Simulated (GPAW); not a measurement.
# Dielectric function and optical constants of BaO, part 2 of 2

Wanted: where BaO starts to absorb, how strongly, and its refractive index. The cell comes from an older database entry, whose edges can differ from later determinations, mostly by under a per cent.

GPAW 26.7.0; DFT, LDA, plane-wave PAW (GPAW data sets), scalar-relativistic, RPA, optical limit.

So far. Step 2 (Ground state): There is a gap, 1.93 eV on this mesh (points off the mesh can give less), so no carriers' term is needed.

The database entry behind the starting cell differs from later determinations by our own check (about 0.7 % short), so it need not match the best structure at ambient conditions.

### Step 4. Dielectric function, RPA

Local fields let the induced charge screen the field inside the cell, which as a rule lowers ε, most along directions where the density is uneven.

This step: DFT, LDA, plane-wave PAW (GPAW data sets), scalar-relativistic, RPA, optical limit (GPAW 26.7.0).

Input file df.py:

```python
from gpaw.response.df import DielectricFunction

df = DielectricFunction('full.gpw', frequencies={'type': 'nonlinear', 'domega0': 0.03, 'omega2': 8},
                        ecut=80,
                        eta=0.1,
                        nbands=30,
                        txt='df.txt')
for direction in ['x']:
    df.get_dielectric_function(xc='RPA', direction=direction, filename=f'df_{direction}.csv')
```

The run is started by

```sh
$ OMP_NUM_THREADS=1 python df.py
```

Log:

```text
Using integrator: PointIntegrator
NonLinearFrequencyDescriptor(from 0.000 to 59.487 eV, 487 points)
Nonperiodic BCs:  [False False False]
Using integrator: PointIntegrator
NonLinearFrequencyDescriptor(from 0.000 to 59.487 eV, 487 points)
Nonperiodic BCs:  [False False False]

Calculating chi0 body with:
    Ground state adapter containing:
    Number of spins: 1
    Number of kpoints: 4096
    Number of irreducible kpoints: 145
    Number of completely occupied states: 8
    Number of partially occupied states: 8

    Linear response parametrization:
    q_c: [0.0, 0.0, 0.0]
    Number of frequency points: 487
    Planewave cutoff: 80.0
    Number of bands: 30
    Number of planewaves: 65
    Broadening (eta): 0.1

Integrating chi0 body.

Symmetries of q_c:
    Direct symmetries (Uq -> q): 48
    Indirect symmetries (TUq -> q): 0
In total 48 allowed symmetries.

145 groups of equivalent kpoints. 96.4599609375% reduction.

Integral kind: spectral function

Calculating chi0 optical extensions with:
    Ground state adapter containing:
    Number of spins: 1
    Number of kpoints: 4096
    Number of irreducible kpoints: 145
    Number of completely occupied states: 8
    Number of partially occupied states: 8

    Linear response parametrization:
    Number of frequency points: 487
    Planewave cutoff: 80.0
    Number of bands: 30
    Number of planewaves: 65
    Broadening (eta): 0.1
Integrating chi0 head and wings.

Symmetries of q_c:
    Direct symmetries (Uq -> q): 48
    Indirect symmetries (TUq -> q): 0
In total 48 allowed symmetries.

145 groups of equivalent kpoints. 96.4599609375% reduction.

Integral kind: spectral function wings
```

Wall time 15 s (1 thread of Arm Neoverse V2, shared host); peak memory 0.32 GiB.

Numbers from this step:

- electronic dielectric constant ε∞, mean over x, y and z (by symmetry where fewer were run): 4.185
- main peak of Im epsilon, first axis: 7.700 eV

The Im ε, E ∥ x has structure finer than the step of the table below, so its rows give means over 1 eV, whole bins alone (the curve runs from 0 to 25.0 eV). Peaks (eV: height): 6.4: 4.55, 7.7: 6.00, 21.8: 2.96.

Values under the direct gap are tails of Lorentzian lines. Table of Im ε, E ∥ x by photon energy; means over each step:

```
photon energy (eV)  Im ε, E ∥ x
                 1       0.0257
                 2        0.371
                 3        0.899
                 4         1.25
                 5         2.02
                 6         3.38
                 7         4.26
                 8         5.10
                 9         3.62
                10         2.15
                11        1.000
                12         1.25
                13         1.33
                14         1.25
                15         1.52
                16         1.42
                17         1.42
                18         1.25
                19         1.46
                20         1.36
                21         1.75
                22         2.54
                23         1.39
                24        0.974
```

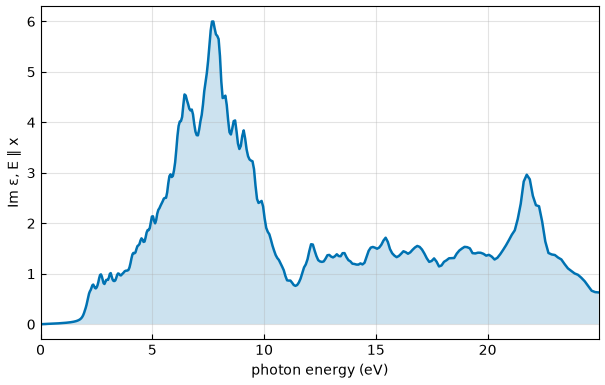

Im ε, E ∥ x, plotted against photon energy.

Re ε, E ∥ x against photon energy:

```
photon energy (eV)  Re ε, E ∥ x
               0.0         4.18
               2.5         4.72
               5.0         4.94
               7.5         3.65
              10.0       -0.476
              12.5         1.07
              15.0         1.27
              17.5        0.988
              20.0        0.999
              22.5       -0.630
```

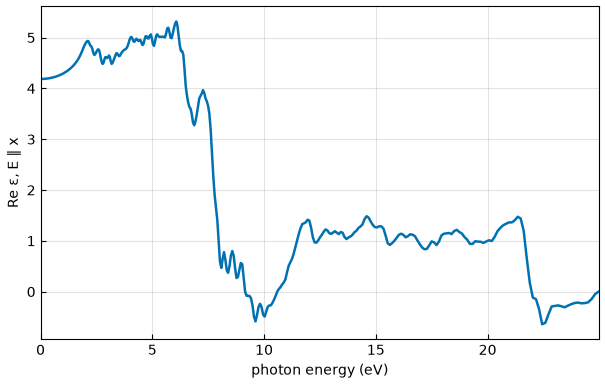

Re ε, E ∥ x against photon energy.

The Im ε, E ∥ x has structure finer than the step of the table below, so its rows give means over 1 eV, whole bins alone (the curve runs from 0 to 25.0 eV). Peaks (eV: height): without local fields 6.4: 5.11, 7.7: 6.47, 14.7: 3.21; with local fields 6.4: 4.55, 7.7: 6.00, 21.8: 2.96.

Values under the direct gap are tails of Lorentzian lines. Table of Im ε, E ∥ x by photon energy; means over each step:

```
photon energy (eV)  without local fields  with local fields
                 1                0.0283             0.0257
                 2                 0.405              0.371
                 3                 0.983              0.899
                 4                  1.37               1.25
                 5                  2.24               2.02
                 6                  3.81               3.38
                 7                  4.76               4.26
                 8                  5.37               5.10
                 9                  3.87               3.62
                10                  2.22               2.15
                11                  1.03              1.000
                12                  1.34               1.25
                13                  1.95               1.33
                14                  2.58               1.25
                15                  3.00               1.52
                16                  2.54               1.42
                17                  2.57               1.42
                18                  2.72               1.25
                19                  2.31               1.46
                20                  2.15               1.36
                21                  1.46               1.75
                22                 0.805               2.54
                23                 0.723               1.39
                24                 0.527              0.974
```

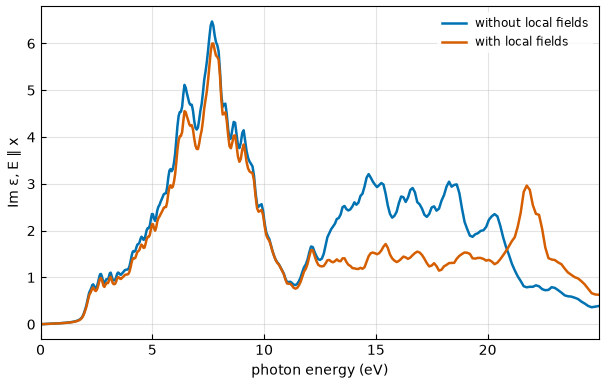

Im ε, E ∥ x, plotted against photon energy.

The reflectivity at normal incidence, E ∥ x has structure finer than the step of the table below, so its rows give means over 2 eV, whole bins alone (the curve runs from 0 to 25.0 eV). Peaks (eV: height): 6.4: 22.5, 8.0: 29.6, 9.6: 28.7, 12.2: 8.74, 15.5: 9.60, 22.6: 29.2.

Reflectivity at normal incidence, E ∥ x against photon energy; means over each step:

```
photon energy (eV)  reflectivity at normal incidence, E ∥ x (%)
                 2                                         13.5
                 4                                         15.1
                 6                                         19.5
                 8                                         25.0
                10                                         22.7
                12                                         6.08
                14                                         6.57
                16                                         8.01
                18                                         7.03
                20                                         7.66
                22                                         20.2
```

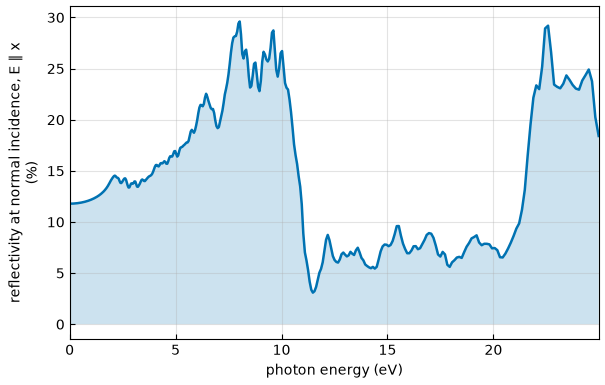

Reflectivity at normal incidence, E ∥ x against photon energy.

The loss function −Im 1/ε at q → 0, E ∥ x has structure finer than the step of the table below, so its rows give means over 2 eV, whole bins alone (the curve runs from 0 to 25.0 eV). Peaks (eV: height): 11.0: 0.983, 17.3: 0.541.

Values under the direct gap are tails of Lorentzian lines. The loss function −Im 1/ε at q → 0, E ∥ x by energy loss; means over each step:

```
energy loss (eV)  loss function −Im 1/ε at q → 0, E ∥ x
               2                                 0.0183
               4                                 0.0512
               6                                 0.0992
               8                                  0.191
              10                                  0.521
              12                                  0.493
              14                                  0.408
              16                                  0.437
              18                                  0.465
              20                                  0.447
              22                                  0.429
```

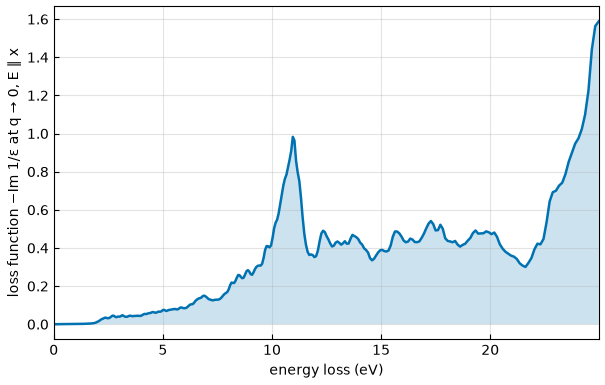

Loss function −Im 1/ε at q → 0, E ∥ x against energy loss.

Optical constants at common wavelengths, from n + ik = √ε:

```
wavelength (nm)     n      k  R (%)     1/α
           1064  2.08  0.007   12.3   12 µm
            800  2.12  0.013   12.9  4.8 µm
            633  2.20  0.054   14.1  927 nm
            450  2.13  0.216   13.5  166 nm
            308  2.25  0.269   15.4   91 nm
            248  2.27  0.470   16.8   42 nm
            193  2.32  0.966   22.4   16 nm
```

Below the direct gap, k and the depth come from the tails of the Lorentzian lines, not from transitions.

Rows near the edge hang on the gap, which this functional as a rule makes too small, and phonon-assisted absorption is left out.

### Step 5. Results

| Property | Result |
| --- | --- |
| electronic dielectric constant ε∞, mean over x, y and z (by symmetry where fewer were run) (RPA) | 4.18 |
| main peak of Im epsilon, first axis | 7.70 eV |

**Reading.** At this level (LDA, RPA) BaO has ε∞ = 4.18 and n = 2.06 at 1550 nm, and Im ε peaks at 7.7 eV. On the mesh the gap is 1.78 eV and the least direct gap 1.78 eV. Local fields change the static value along x from 4.60 to 4.18 (-9 %). Distinct maxima of Im ε, read by a parabola through the highest points, lie at 6.46 eV (4.6), 7.70 eV (6.0), 8.68 eV (4.1) and 9.08 eV (3.8). Excitons and phonon-assisted transitions are missing; LDA gaps are as a rule too small, which pulls the onset down and ε∞ up. Spin-orbit coupling is left out although heavy atoms are present. The sum runs over mesh points, so small or evenly spaced maxima can still be ripples of the mesh. In this version of GPAW the matrix elements of the optical limit are incomplete, which can lower ε − 1 by up to a tenth where first-row anions or d states rule, and shift it by more in d metals.

[Machine, clock and banner lines and Python warnings are left out of the logs.]

[Logs are printed without paths, hosts, clocks, repeated set-up lines and the standing remarks that a program may print on its own settings, such as how far it seeks lower states.]

[Hosts, paths, dates, database ids (printed as entryN), source tags and the programs' standing remarks are cut or masked in the printed files.]
